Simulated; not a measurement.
SiP$_{2}$O$_{7}$: geometry relaxation (part 1 of 3)

System: SiP$_{2}$O$_{7}$ (P6₃/m, 20 atoms in the cell).
Method: DFT, PBE, plane-wave PAW, default files, scalar-relativistic, no spin polarisation.

Its volume is 0.96 times that of the source entry. It belongs to a series of runs on one base structure; here: volume scaled by 0.96, ions relaxed.

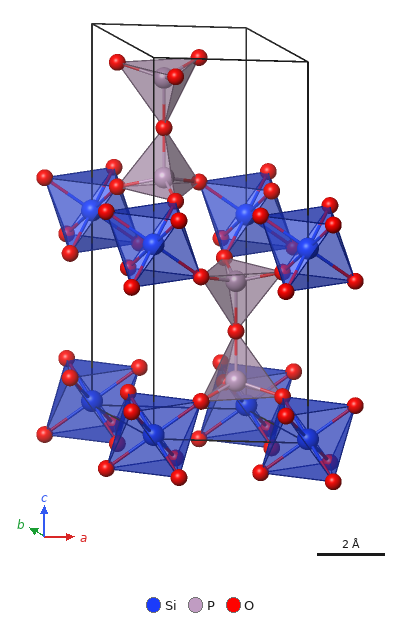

**Figure 1.** The input geometry (polyhedral view of the cell of the calculation, seen slightly off an axis; polyhedra are completed across the faces of the cell).

**Input file**
```yaml
crystal:
  lattice:
    - [4.6520651601, 0.0, 0.0]
    - [-2.32603258, 4.0288066087, 0.0]
    - [0.0, 0.0, 11.7559397159]
  atoms:
    - { symbol: Si, position: [0.0, 0.0, 0.0104003558] }
    - { symbol: Si, position: [0.0, 0.0, 0.5104003558] }
    - { symbol: P, position: [0.6666666667, 0.3333333333, 0.3911776184] }
    - { symbol: P, position: [0.3333333333, 0.6666666667, 0.8911776184] }
    - { symbol: P, position: [0.6666666667, 0.3333333333, 0.1296230666] }
    - { symbol: P, position: [0.3333333333, 0.6666666667, 0.6296230666] }
    - { symbol: O, position: [0.9450060969, 0.2734544979, 0.0971666319] }
    - { symbol: O, position: [0.671551599, 0.9450060969, 0.5971666319] }
    - { symbol: O, position: [0.7265455021, 0.671551599, 0.0971666319] }
    - { symbol: O, position: [0.0549939031, 0.7265455021, 0.5971666319] }
    - { symbol: O, position: [0.328448401, 0.0549939031, 0.0971666319] }
    - { symbol: O, position: [0.2734544979, 0.328448401, 0.5971666319] }
    - { symbol: O, position: [0.6666666667, 0.3333333333, 0.2604010421] }
    - { symbol: O, position: [0.3333333333, 0.6666666667, 0.7604010421] }
    - { symbol: O, position: [0.9450166157, 0.2734630851, 0.4236326738] }
    - { symbol: O, position: [0.6715535307, 0.9450166157, 0.9236326738] }
    - { symbol: O, position: [0.7265369149, 0.6715535307, 0.4236326738] }
    - { symbol: O, position: [0.0549833843, 0.7265369149, 0.9236326738] }
    - { symbol: O, position: [0.3284464693, 0.0549833843, 0.4236326738] }
    - { symbol: O, position: [0.2734630851, 0.3284464693, 0.9236326738] }
kpoints:
  mp_grid: { grid: [6, 6, 2] }
scf:
  occupations: { method: fermi_dirac, width: 0.02 }
hamiltonian:
  xc: pbe
  pseudopotentials: { kind: paw }
output:
  forces: true
  stress: true
  populations: true
  efg: { quadrupole_moments_barn: { O: -0.02558 }, contact_densities: true }
  write_density: true
  write_potential: true
  elf: true
  volumetric_format: npy
relax:
  f_tol: 0.02
  max_steps: 60
```

Run on 4 threads of Intel Xeon @ 2.50GHz (Skylake/Cascade Lake), 64 GiB of memory available, shared host.

Launched with:
```bash
dft run input.yaml --threads 4 --pin off --max-ram 8192MiB --backend cpu --events-out ev --progress --plain --runs-dir out
```

**What the program printed**
```
Warning: the atoms were moved onto the symmetric positions of the space group found under crystal.symmetry.tolerance 1.0e-5 (fractional; no operation is sought that the atoms, as they stand in a round, miss by more than twice it, and no atom is moved by as much as it), and the run uses the moved positions. Before a round's move an operation carried an atom to 4.59e-5 Å from where it should land, the largest such distance. Atom 16 (counting from 0) moved farthest, by 2.29e-5 Å; the longest move in fractions of the cell, of whichever atom, is 0.67 of the tolerance, in 1 round. To run the atoms as typed, lower crystal.symmetry.tolerance until the operations that they miss are no longer found, or set crystal.symmetry.detect: false (a key that needs symmetry detection or time reversal refuses this as the deck is read). The positions used, in the order of the run's atom list: position: [0.0, 0.0, 0.010399999999999972]; position: [0.0, 0.0, 0.5104]; position: [0.6666666666666667, 0.3333333333333333, 0.3911772759]; position: [0.3333333333333333, 0.6666666666666667, 0.8911772759]; position: [0.6666666666666667, 0.3333333333333333, 0.1296227241]; position: [0.3333333333333333, 0.6666666666666667, 0.6296227241]; position: [0.9450113563166667, 0.2734587914833333, 0.09716697904999998]; position: [0.6715525648333334, 0.9450113563166667, 0.5971669790499999]; position: [0.7265412085166667, 0.6715525648333334, 0.09716697904999998]; position: [0.05498864368333333, 0.7265412085166667, 0.5971669790499999]; position: [0.32844743516666663, 0.05498864368333333, 0.09716697904999998]; position: [0.2734587914833333, 0.32844743516666663, 0.5971669790499999]; position: [0.6666666666666667, 0.3333333333333333, 0.2604]; position: [0.3333333333333333, 0.6666666666666667, 0.7604]; position: [0.9450113563166667, 0.2734587914833333, 0.42363302095000005]; position: [0.6715525648333334, 0.9450113563166667, 0.92363302095]; position: [0.7265412085166667, 0.6715525648333334, 0.42363302095000005]; position: [0.05498864368333333, 0.7265412085166667, 0.92363302095]; position: [0.32844743516666663, 0.05498864368333333, 0.42363302095000005]; position: [0.2734587914833333, 0.32844743516666663, 0.92363302095]; The lattice was moved too: crystal.lattice keeps the space group found at crystal.symmetry.tolerance 1.0e-5 only nearly: the operation that it misses by the most changes a squared length by the fraction 2.17e-11. The run uses the lattice that is a stretch of the typed one, with no rotation, onto the one that keeps every operation to a double's rounding (on a very oblique basis the stretch itself rounds by more); the deck's lattice vector that moved farthest moved by 2.92e-11 Å. To run the lattice as typed, set crystal.symmetry.detect: false, as for the atoms. crystal.lattice made exact, in Å and degrees: [[4.652065160095888, -2.8867514945458104e-11, 0.0], [-2.326032580022944, 4.028806608717995, 0.0], [0.0, 0.0, 11.7559397159]]. Pasted over the deck's crystal.lattice, beside positions in fractional coordinates, it runs the same cell (given as lengths and angles, that cell in the form's own orientation, a rigid turn of the misfit's size from the one run here, for which a checkpoint.post_process_only pass over this run's state can be refused: where this run relaxes nothing, give such a pass this deck's own crystal.lattice, as typed; behind a relaxation, as crystal.lattice, the state's own cell, identity.cell in its checkpoint.json), and a matrix so pasted ends this notice, except on a very skew basis of the lattice, where the rounding of the pasted numbers themselves can read as a misfit: the cell is then moved again, and that move is told again. The lattice as run is in this notice's lattice.as_run_ang field (Run.prep()["deck_notices"] in Python, the deck_notice line of an events file, deck_notices of dft run --dry-run=json, or deck_notices in record.json in the deck's checkpoint.write directory).
Warning: output.stress: scf.convergence.dr2_threshold = 1e-7 eV (the SCF's general default) is looser than the 2e-9 eV advised for a printed stress (1e-10 eV for each atom of the cell: 20). What an SCF threshold leaves in a stress goes as its square root, and in the free energy as the threshold itself, and one threshold admits the most on a small cell: of the crystals measured, under no hybrid functional and no lock of the moments, on runs that ended without the residual-converged pass, on stresses that held no estimate of that error, the worst erred by over 100 MPa in a component at 1e-7 eV an atom and by under 5 at 1e-10. Every solve of this run answers to scf.convergence.dr2_threshold, and the tensor of one is reported: a single SCF on the reported geometry and on this run's grids (its basis.xc_grid and basis.ecutrho_ratio typed), with scf.convergence.dr2_threshold at 2e-9 eV or tighter, prints it and tightens no other solve. Else set scf.convergence.dr2_threshold to 2e-9 eV or tighter. The threshold is an SCF's pass mark: one that does not reach it within its budget of iterations ends unconverged, or closes short of it on a stop that the run arms, and scf.convergence.dr2_threshold's page says what that costs each kind of run
Engine: dft, x86_64-unknown-linux-gnu
Pseudopotentials: kind: paw
Pseudopotential: Si, paw, valence charge 4, recommended cutoff 420 eV (normal), Si.paw
Pseudopotential: P, paw, valence charge 5, recommended cutoff 420 eV (normal), P.paw
Pseudopotential: O, paw, valence charge 6, recommended cutoff 420 eV (normal), O.paw
Functional definition: PBE
  parameter kappa = 0.804
  parameter beta = 0.06672455060314922
  exchange = pbe_x(kappa = kappa, mu = beta*pi^2/3)
  correlation = pbe_c(beta = beta)
Crystal: 20 atoms, lattice volume = 220.333 Å³
Basis set: ecut = 420 eV, 4329 PW (Γ), exchange–correlation on 64×64×160 points (8 copies of the dense FFT grid, shifted against one another)
Bands: 76, of which v1, the nominal top of the filled ones, is band 56 counted from 1 (55 counted from 0)
Symmetry: 12 space group operations
Space group: P63/m (ITA 176), of the structure as read, at distance tolerance 6.0e-5 Å
k-points: 16 of 72
Non-local potential: Si, projectors of the file, l = 0: 2, l = 1: 2, l = 2: 2
Non-local potential: P, projectors of the file, l = 0: 2, l = 1: 2, l = 2: 2
Non-local potential: O, projectors of the file, l = 0: 2, l = 1: 2, l = 2: 1
PAW form: soft (Blöchl's): semilocal exchange-correlation on the pseudo side does not see the compensation charge
PAW one-centre angular grid: Si, 110 points (default); XC on 64 Gauss nodes
PAW one-centre angular grid: P, 110 points (default); XC on 64 Gauss nodes
PAW one-centre angular grid: O, 110 points (default); XC on 64 Gauss nodes
Initial density: superposition of atomic densities (neutral atoms: chi_scale 0, normalization atom), corrected by the library's trained network
Initial wavefunctions: pseudopotential atomic-orbital guess
Functional: x = pbe(κ = 0.804, μ = 0.2195149727645171), c = pbe(β = 0.06672455060314922)
SCF iter   1: F=—  HF=-12248.510407 eV  |F-HF|=—  |Δ(HF+E_count)|=         —  Δρ=2.69e-3  dr2=5.67e-3  ethr=1.77e-3  ⟨swp⟩=7.7  Hψ=6506  notcnv=0  defer=108
preconditioner: auto → Resta (q_TF=auto, 2.437 Å⁻¹)  ε∞=3.2  [insulator: Δε(μ)=6.736 eV  Ē_g=17.955 eV  σ=0.020 eV  W_gap=1.00  n_scr=50 (ndim 8)  ℏωp=26.5 eV  f_vac=0.166  D(μ)=0.00/eV (n_scr^D=0)  ε∞_Penn≈3.2]
SCF iter   2: F=—  HF=-12248.514933 eV  |F-HF|=—  |Δ(HF+E_count)|=   4.53e-3  Δρ=1.33e-3  dr2=1.60e-3  ethr=5.07e-6  ⟨swp⟩=2.9  Hψ=2483  notcnv=0  defer=218
SCF iter   3: F=—  HF=-12248.516484 eV  |F-HF|=—  |Δ(HF+E_count)|=   1.55e-3  Δρ=3.03e-4  dr2=1.20e-4  ethr=1.43e-6  ⟨swp⟩=2.0  Hψ=1902  notcnv=0  defer=218
SCF iter   4: F=—  HF=-12248.516501 eV  |F-HF|=—  |Δ(HF+E_count)|=   1.63e-5  Δρ=9.89e-5  dr2=1.89e-5  ethr=1.07e-7  ⟨swp⟩=2.0  Hψ=1894  notcnv=0  defer=218
iter 5 did not close the SCF: its close was put off for the readings that it lacked (scf_convergence_deferred on its scf_iter line)
SCF iter   5: F=-12248.516502 eV  HF=-12248.516502 eV  |F-HF|=1.16e-7  |Δ(HF+E_count)|=   1.94e-6  Δρ=4.35e-5  dr2=3.61e-6  ethr=1.69e-8  ⟨swp⟩=2.0  Hψ=1882  notcnv=0  defer=218
SCF iter   6: F=-12248.516503 eV  HF=-12248.516503 eV  |F-HF|=7.04e-8  |Δ(HF+E_count)|=   6.29e-7  Δρ=1.11e-5  dr2=2.89e-7  ethr=3.22e-9  ⟨swp⟩=9.7  Hψ=9152  notcnv=0
SCF 1 converged in 6 iterations: F = -12248.516503 eV  dr2 = 2.89e-7
  greatest PAW one-centre occupation: 0.868 electrons in one spin orbital (limit 2), on the O atom at site 19 (counted from 0), in its partial waves of l = 0
relax step   1: F+E_penalty+E_count = -12248.51650300 eV  Δ(F+E_penalty+E_count) = +0.000e0 eV  max|allowed force component| = 6.915e-1 eV/Å  Δτ_max = 0.0000 Å  (6 SCF iters, dr2 threshold 1.00e-5 eV, accepted)
Initial density: handed on by an earlier stage of this run
Initial wavefunctions: those handed on with the density
iter 1 solved again at ethr=7.11e-6 eV; its pass at ethr=3.10e-3 eV (dr2=7.96e-3 eV) is discarded
SCF iter   1: F=—  HF=-12248.582363 eV  |F-HF|=—  |Δ(HF+E_count)|=         —  Δρ=2.46e-3  dr2=8.77e-3  ethr=7.11e-6  ⟨swp⟩=3.1  Hψ=3632  notcnv=0  defer=214
preconditioner: auto → Resta (q_TF=auto, 2.437 Å⁻¹)  ε∞=3.2  [insulator: Δε(μ)=6.682 eV  Ē_g=17.881 eV  σ=0.020 eV  W_gap=1.00  n_scr=50 (ndim 8)  ℏωp=26.5 eV  f_vac=0.166  D(μ)=0.00/eV (n_scr^D=0)  ε∞_Penn≈3.2]
SCF iter   2: F=—  HF=-12248.579179 eV  |F-HF|=—  |Δ(HF+E_count)|=   3.18e-3  Δρ=1.07e-3  dr2=1.73e-3  ethr=7.11e-6  ⟨swp⟩=2.4  Hψ=1675  notcnv=0  defer=214
SCF iter   3: F=—  HF=-12248.578596 eV  |F-HF|=—  |Δ(HF+E_count)|=   5.83e-4  Δρ=2.62e-4  dr2=1.08e-4  ethr=1.54e-6  ⟨swp⟩=2.1  Hψ=1656  notcnv=0  defer=214
SCF iter   4: F=-12248.578570 eV  HF=-12248.578573 eV  |F-HF|=3.43e-6  |Δ(HF+E_count)|=   2.24e-5  Δρ=8.71e-5  dr2=1.25e-5  ethr=2.67e-8  ⟨swp⟩=11.0  Hψ=10413  notcnv=0
SCF 2 converged in 4 iterations: F = -12248.578570 eV  dr2 = 1.25e-5
  greatest PAW one-centre occupation: 0.868 electrons in one spin orbital (limit 2), on the O atom at site 14 (counted from 0), in its partial waves of l = 0
relax step   2: F+E_penalty+E_count = -12248.57857007 eV  Δ(F+E_penalty+E_count) = -6.207e-2 eV  max|allowed force component| = 4.536e-1 eV/Å  Δτ_max = 0.0107 Å  (4 SCF iters, dr2 threshold 2.99e-5 eV, accepted)
SCF iter   1: F=—  HF=-12248.702170 eV  |F-HF|=—  |Δ(HF+E_count)|=         —  Δρ=8.79e-3  dr2=1.03e-1  ethr=1.24e-3  ⟨swp⟩=5.3  Hψ=2946  notcnv=0  defer=214
preconditioner: auto → Resta (q_TF=auto, 2.437 Å⁻¹)  ε∞=3.2  [insulator: Δε(μ)=6.511 eV  Ē_g=17.654 eV  σ=0.020 eV  W_gap=1.00  n_scr=50 (ndim 8)  ℏωp=26.5 eV  f_vac=0.161  D(μ)=0.00/eV (n_scr^D=0)  ε∞_Penn≈3.2]
SCF iter   2: F=—  HF=-12248.669739 eV  |F-HF|=—  |Δ(HF+E_count)|=   3.24e-2  Δρ=3.99e-3  dr2=2.34e-2  ethr=9.22e-5  ⟨swp⟩=3.4  Hψ=1952  notcnv=0  defer=210
SCF iter   3: F=—  HF=-12248.661941 eV  |F-HF|=—  |Δ(HF+E_count)|=   7.80e-3  Δρ=1.21e-3  dr2=2.17e-3  ethr=2.09e-5  ⟨swp⟩=2.9  Hψ=1822  notcnv=0  defer=210
SCF iter   4: F=—  HF=-12248.661306 eV  |F-HF|=—  |Δ(HF+E_count)|=   6.35e-4  Δρ=3.12e-4  dr2=1.39e-4  ethr=1.94e-6  ⟨swp⟩=2.1  Hψ=1728  notcnv=0  defer=210
SCF iter   5: F=—  HF=-12248.661313 eV  |F-HF|=—  |Δ(HF+E_count)|=   6.76e-6  Δρ=1.11e-4  dr2=2.06e-5  ethr=1.24e-7  ⟨swp⟩=2.0  Hψ=1715  notcnv=0  defer=210
SCF iter   6: F=-12248.661310 eV  HF=-12248.661310 eV  |F-HF|=9.77e-8  |Δ(HF+E_count)|=   2.45e-6  Δρ=3.30e-5  dr2=2.53e-6  ethr=1.15e-8  ⟨swp⟩=12.1  Hψ=10922  notcnv=0
SCF 3 converged in 6 iterations: F = -12248.661310 eV  dr2 = 2.53e-6
  greatest PAW one-centre occupation: 0.867 electrons in one spin orbital (limit 2), on the O atom at site 18 (counted from 0), in its partial waves of l = 0
relax step   3: F+E_penalty+E_count = -12248.66131017 eV  Δ(F+E_penalty+E_count) = -8.274e-2 eV  max|allowed force component| = 4.481e-2 eV/Å  Δτ_max = 0.0424 Å  (6 SCF iters, dr2 threshold 1.29e-5 eV, accepted)
SCF iter   1: F=—  HF=-12248.663432 eV  |F-HF|=—  |Δ(HF+E_count)|=         —  Δρ=1.24e-3  dr2=2.08e-3  ethr=1.98e-5  ⟨swp⟩=4.0  Hψ=2729  notcnv=0  defer=210
preconditioner: auto → Resta (q_TF=auto, 2.437 Å⁻¹)  ε∞=3.2  [insulator: Δε(μ)=6.538 eV  Ē_g=17.699 eV  σ=0.020 eV  W_gap=1.00  n_scr=50 (ndim 8)  ℏωp=26.5 eV  f_vac=0.160  D(μ)=0.00/eV (n_scr^D=0)  ε∞_Penn≈3.2]
SCF iter   2: F=—  HF=-12248.662838 eV  |F-HF|=—  |Δ(HF+E_count)|=   5.94e-4  Δρ=5.67e-4  dr2=4.47e-4  ethr=1.86e-6  ⟨swp⟩=2.7  Hψ=2060  notcnv=0  defer=210
SCF iter   3: F=—  HF=-12248.662699 eV  |F-HF|=—  |Δ(HF+E_count)|=   1.39e-4  Δρ=1.92e-4  dr2=4.78e-5  ethr=3.99e-7  ⟨swp⟩=2.0  Hψ=1645  notcnv=0  defer=210
SCF iter   4: F=—  HF=-12248.662595 eV  |F-HF|=—  |Δ(HF+E_count)|=   1.05e-4  Δρ=4.00e-5  dr2=1.90e-6  ethr=4.27e-8  ⟨swp⟩=2.1  Hψ=1656  notcnv=0  defer=210
SCF iter   5: F=—  HF=-12248.662595 eV  |F-HF|=—  |Δ(HF+E_count)|=   2.90e-7  Δρ=1.46e-5  dr2=3.22e-7  ethr=1.70e-9  ⟨swp⟩=2.0  Hψ=1737  notcnv=0  defer=210
SCF iter   6: F=-12248.662595 eV  HF=-12248.662595 eV  |F-HF|=1.07e-8  |Δ(HF+E_count)|=   4.20e-8  Δρ=3.66e-6  dr2=2.76e-8  ethr=8.93e-11  ⟨swp⟩=10.2  Hψ=8218  notcnv=0
SCF 4 converged in 6 iterations: F = -12248.662595 eV  dr2 = 2.76e-8
relax step   4: F+E_penalty+E_count = -12248.66259478 eV  Δ(F+E_penalty+E_count) = -1.285e-3 eV  max|allowed force component| = 2.354e-2 eV/Å  Δτ_max = 0.0062 Å  (6 SCF iters, accepted)
SCF iter   1: F=—  HF=-12248.662925 eV  |F-HF|=—  |Δ(HF+E_count)|=         —  Δρ=3.01e-4  dr2=1.88e-4  ethr=1.02e-6  ⟨swp⟩=2.0  Hψ=2520  notcnv=0  defer=210
preconditioner: auto → Resta (q_TF=auto, 2.437 Å⁻¹)  ε∞=3.2  [insulator: Δε(μ)=6.533 eV  Ē_g=17.692 eV  σ=0.020 eV  W_gap=1.00  n_scr=50 (ndim 8)  ℏωp=26.5 eV  f_vac=0.160  D(μ)=0.00/eV (n_scr^D=0)  ε∞_Penn≈3.2]
SCF iter   2: F=—  HF=-12248.662872 eV  |F-HF|=—  |Δ(HF+E_count)|=   5.23e-5  Δρ=1.26e-4  dr2=2.88e-5  ethr=1.68e-7  ⟨swp⟩=2.4  Hψ=1868  notcnv=0  defer=210
SCF iter   3: F=—  HF=-12248.662767 eV  |F-HF|=—  |Δ(HF+E_count)|=   1.06e-4  Δρ=4.12e-5  dr2=2.33e-6  ethr=2.57e-8  ⟨swp⟩=2.0  Hψ=1662  notcnv=0  defer=210
SCF iter   4: F=—  HF=-12248.662766 eV  |F-HF|=—  |Δ(HF+E_count)|=   5.43e-7  Δρ=1.02e-5  dr2=1.19e-7  ethr=2.08e-9  ⟨swp⟩=2.0  Hψ=1654  notcnv=0  defer=210
SCF iter   5: F=-12248.662766 eV  HF=-12248.662766 eV  |F-HF|=4.82e-9  |Δ(HF+E_count)|=  9.51e-10  Δρ=2.37e-6  dr2=9.70e-9  ethr=8.93e-11  ⟨swp⟩=9.9  Hψ=7945  notcnv=0
SCF 5 converged in 5 iterations: F = -12248.662766 eV  dr2 = 9.70e-9
  greatest PAW one-centre occupation: 0.867 electrons in one spin orbital (limit 2), on the O atom at site 19 (counted from 0), in its partial waves of l = 0
relax step   5: F+E_penalty+E_count = -12248.66276607 eV  Δ(F+E_penalty+E_count) = -1.713e-4 eV  max|allowed force component| = 1.754e-2 eV/Å  Δτ_max = 0.0015 Å  (5 SCF iters, accepted)
```

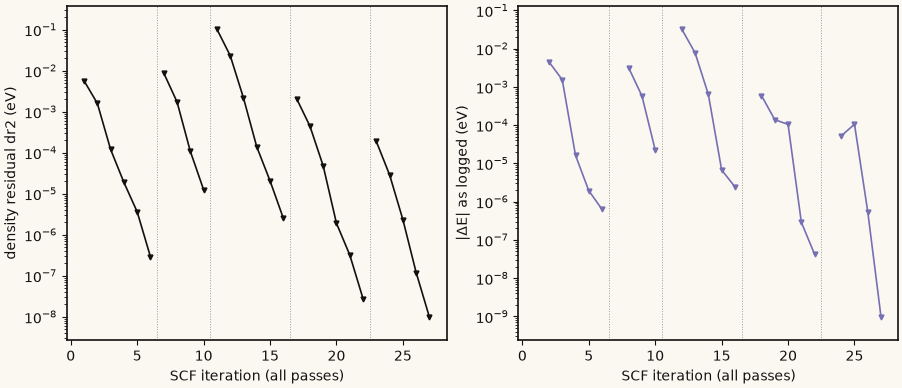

**Figure 2.** Convergence of the self-consistent field: density residual dr2 and size of the energy change against the SCF iteration. The dotted lines part the SCF passes of the relaxation: geometry steps, rejected trials and re-solves on a re-selected basis. The 5 passes take 4 to 6 iterations each, 27 in all.

The run behind this (20 atoms in its input) took 33 s of wall time on 4 threads of Intel Xeon Platinum 8259CL (Skylake/Cascade Lake). The machine was shared, and the program was a development build.
